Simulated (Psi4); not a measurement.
# PBE0/cc-pVDZ run of C2H4Cl2 (1,1-dichloroethane)

Aim: the vertical ionisation energy of C2H4Cl2 (1,1-dichloroethane) at PBE0/cc-pVDZ, from 2 runs. 

The calculation is run with Psi4 1.11.

2 further runs of the same task are left out: 2 set aside as unsound or not needed.

**The experiment to reproduce.**

From NIST CCCBDB, for the gas: dipole moment 2.06 D.

How close the calculation comes is told below.

### Step 1. The molecule

C2H4Cl2 has 8 atoms, charge 0, and is taken as a singlet. As SMILES, `CC(Cl)Cl`. The coordinates come from a PBE0-D4/def2-TZVP relaxation.

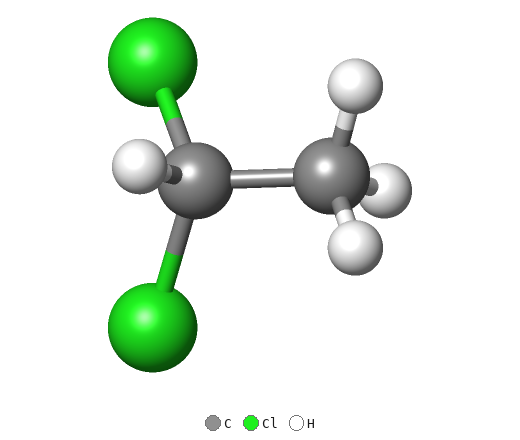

The structure, seen from a chosen angle (carbon grey, chlorine green, hydrogen white).

### Step 2. Energy and forces at PBE0/cc-pVDZ

File calc.py:

```python
import psi4

psi4.set_memory('2200 MB')
psi4.set_num_threads(1)
psi4.core.set_output_file('psi4.out', False)

geom = psi4.geometry("""
0 1
C      0.40254946     1.50822821    -0.00400622
C     -0.35135678    -1.21966704     0.24899031
Cl     2.09343860    -3.24218421    -0.85220979
Cl    -3.20788569    -1.82870687    -1.40918767
H      0.73618061     1.98005503    -1.98128336
H     -1.10182371     2.71334436     0.72941539
H      2.12996701     1.85166704     1.06907476
H     -0.70105060    -1.76271763     2.19918767
units au
symmetry c1
no_reorient
no_com
""")

options = {'basis': 'cc-pVDZ', 'reference': 'rks', 'puream': True, 'e_convergence': 1e-09, 'd_convergence': 1e-08, 'scf_type': 'pk', 'dft_radial_points': 99, 'dft_spherical_points': 590}
psi4.set_options(options)

e, wfn = psi4.gradient("pbe0", return_wfn=True)
psi4.oeprop(wfn, "DIPOLE", "MAYER_INDICES", "LOWDIN_CHARGES", title="PBE0")
print('gradient / Eh bohr^-1')
print(e.np.round(6))
print(f'energy = {wfn.energy():.10f} Eh')
```

Run with:

```
$ python calc.py
```

psi4.out:

```text
[...]
  Running in c1 symmetry.
[...]
  Nuclear repulsion =  209.822857910005155
[...]
  Multiplicity = 1
[...]
  Nalpha       = 25
  Nbeta        = 25
[...]
    Number of basis functions: 84
[...]
   @RKS iter   1:  -998.48246822005183   -4.11120e-02   6.41454e-03 DIIS/ADIIS
[...]
   @RKS iter  11:  -998.63616936283950   -5.68434e-13   1.72441e-09 DIIS
[...]
    Orbital Energies [Eh]
    ---------------------
    Doubly Occupied:
       1A   -101.716852     2A   -101.716851     3A    -10.357629
       4A    -10.253900     5A     -9.533899     6A     -9.533860
       7A     -7.268662     8A     -7.268661     9A     -7.258792
      10A     -7.258792    11A     -7.258512    12A     -7.258511
      13A     -0.937354    14A     -0.845144    15A     -0.772979
      16A     -0.635640    17A     -0.511196    18A     -0.487525
      19A     -0.458921    20A     -0.409050    21A     -0.408020
      22A     -0.339924    23A     -0.332744    24A     -0.314237
      25A     -0.313281
[...]
  @RKS Final Energy:  -998.63616936283950
   => Energetics <=
    Nuclear Repulsion Energy =            209.8228579100051547
    One-Electron Energy =               -1793.3709251996824605
    Two-Electron Energy =                 636.6670046162735161
    DFT Exchange-Correlation Energy =     -51.7551066894355429
    Empirical Dispersion Energy =           0.0000000000000000
    VV10 Nonlocal Energy =                  0.0000000000000000
    Total Energy =                       -998.6361693628394960
[...]
  -Total Gradient:
     Atom            X                  Y                   Z
    ------   -----------------  -----------------  -----------------
       1        0.000773384994     0.002739077852    -0.000476338083
       2       -0.001087474965    -0.003449899169     0.001601716839
       3       -0.004563804570     0.003671818103     0.001672339937
       4        0.005356101224     0.001027434315     0.002715275957
       5       -0.000961814191    -0.001379255532     0.005662054918
       6        0.004067933665    -0.003367739778    -0.002084730358
       7       -0.004699824386    -0.001027771853    -0.003003981308
       8        0.001115733264     0.001789015029    -0.006081776967
[...]
 Multipole Moments:
 ------------------------------------------------------------------------------------
     Multipole            Electronic (a.u.)      Nuclear  (a.u.)        Total (a.u.)
 ------------------------------------------------------------------------------------
 L = 1.  Multiply by 2.5417464519 to convert [e a0] to [Debye]
 Dipole X            :         17.6912499          -17.5751711            0.1160787
 Dipole Y            :         80.3287779          -79.6914325            0.6373454
 Dipole Z            :         35.4700718          -34.9574578            0.5126139
 Magnitude           :                                                    0.8261092
[...]
```

The script printed:

```text
gradient / Eh bohr^-1
[[ 0.000773  0.002739 -0.000476]
 [-0.001087 -0.00345   0.001602]
 [-0.004564  0.003672  0.001672]
 [ 0.005356  0.001027  0.002715]
 [-0.000962 -0.001379  0.005662]
 [ 0.004068 -0.003368 -0.002085]
 [-0.0047   -0.001028 -0.003004]
 [ 0.001116  0.001789 -0.006082]]
energy = -998.6361693628 Eh
```

It took 84 s on 1 thread of Intel Xeon Platinum 8259CL at 2.50GHz (Skylake/Cascade Lake), shared host; peak memory 1.4 GiB.

### Step 3. The doublet cation: the energy at UPBE0/cc-pVDZ

File input.in:

```
memory 2.2 GB

molecule m {
  1 2
  C      0.213020     0.798120    -0.002120
  C     -0.185930    -0.645420     0.131760
  Cl     1.107800    -1.715690    -0.450970
  Cl    -1.697540    -0.967710    -0.745710
  H      0.389570     1.047800    -1.048450
  H     -0.583060     1.435840     0.385990
  H      1.127130     0.979860     0.565730
  H     -0.370980    -0.932790     1.163760
  units angstrom
  symmetry c1
}

set globals {
  reference uks
  puream true
  e_convergence 1e-09
  d_convergence 1e-08
  scf_type pk
  dft_radial_points 99
  dft_spherical_points 590
  maxiter 100
}

energy_value, wavefunction = energy("pbe0/cc-pVDZ", return_wfn=True)
oeprop(wavefunction, "LOWDIN_CHARGES", "MULLIKEN_CHARGES", "WIBERG_LOWDIN_INDICES", title="PBE0")
```

Run with:

```
$ psi4 -i input.in -o input.out -n 1
```

input.out, cut to the lines that bear on the results:

```text
[...]
  Running in c1 symmetry.
[...]
  Nuclear repulsion =  209.822857765772625
[...]
  Multiplicity = 2
[...]
  Nalpha       = 25
  Nbeta        = 24
[...]
    Number of basis functions: 84
[...]
   @UKS iter   1:  -998.07950856704349    3.61848e-01   6.43163e-03 DIIS/ADIIS
[...]
   @UKS iter  23:  -998.23399884675098    7.73070e-11   6.41027e-09 DIIS
[...]
   @S^2 Observed:                7.552963581E-01
[...]
  @UKS Final Energy:  -998.23399884675098
   => Energetics <=
    Nuclear Repulsion Energy =            209.8228577657726248
    One-Electron Energy =               -1780.2759171094749036
    Two-Electron Energy =                 623.6939920964865678
    DFT Exchange-Correlation Energy =     -51.4749315995352390
    Empirical Dispersion Energy =           0.0000000000000000
    VV10 Nonlocal Energy =                  0.0000000000000000
    Total Energy =                       -998.2339988467509784
[...]
 Multipole Moments:
 ------------------------------------------------------------------------------------
     Multipole            Electronic (a.u.)      Nuclear  (a.u.)        Total (a.u.)
 ------------------------------------------------------------------------------------
 L = 1.  Multiply by 2.5417464519 to convert [e a0] to [Debye]
 Dipole X            :         -1.3713489            1.4538219            0.0824730
 Dipole Y            :         -6.0889906            6.5811276            0.4921369
 Dipole Z            :         -2.4000037            2.8639390            0.4639353
 Magnitude           :                                                    0.6813491
[...]
  Mulliken Charges: (a.u.)
   Center  Symbol    Alpha    Beta     Spin     Total
       1     C     3.01299  3.00081  0.01218 -0.01380
       2     C     3.12434  3.17122 -0.04687 -0.29556
       3    CL     8.57057  8.06026  0.51031  0.36917
       4    CL     8.57057  8.06026  0.51032  0.36917
       5     H     0.44002  0.44088 -0.00085  0.11910
       6     H     0.43989  0.43241  0.00748  0.12770
       7     H     0.43989  0.43241  0.00748  0.12770
       8     H     0.40173  0.40177 -0.00004  0.19650
   Total alpha = 25.00000, Total beta = 24.00000, Total charge =  1.00000
[...]
```

Wall time 65 s (1 thread of Intel Xeon Platinum 8259CL at 2.50GHz (Skylake/Cascade Lake), shared host); peak memory 1.4 GiB.

### Step 4. Summary of results

At PBE0/cc-pVDZ:

| quantity | value |
| --- | --- |
| singlet C2H4Cl2: total energy | -998.63617 Eh |
| singlet C2H4Cl2: dipole moment | 2.10 D |
| singlet C2H4Cl2: HOMO energy | -8.52 eV |
| singlet C2H4Cl2: LUMO energy | 0.36 eV |
| singlet C2H4Cl2: HOMO–LUMO gap | 8.88 eV |
| singlet C2H4Cl2: largest force on an atom | 0.331 eV/Å |
| doublet cation: total energy | -998.23400 Eh |
| doublet cation: HOMO energy (highest over α and β) | -15.21 eV |
| doublet cation: LUMO energy (lowest over α and β) | -13.34 eV |
| doublet cation: ⟨S²⟩ | 0.755 |
| vertical ionisation energy (to the doublet cation) | 10.944 eV |

What this shows: The vertical ionisation energy comes to 10.94 eV (252 kcal/mol). The largest force (singlet C2H4Cl2) is 0.33 eV/Å: the shape isn't a stationary point for this species at this level. The negative HOMO energy of the first species, 8.52 eV, lies 2.42 eV below that difference. At PBE0/cc-pVDZ: Experiment gives 2.06 D for the dipole moment (NIST CCCBDB), so the computed value is 0.04 D (1.9 %) too high. Mulliken charges (doublet cation) run from -0.30 on C2 to +0.37 on Cl3.
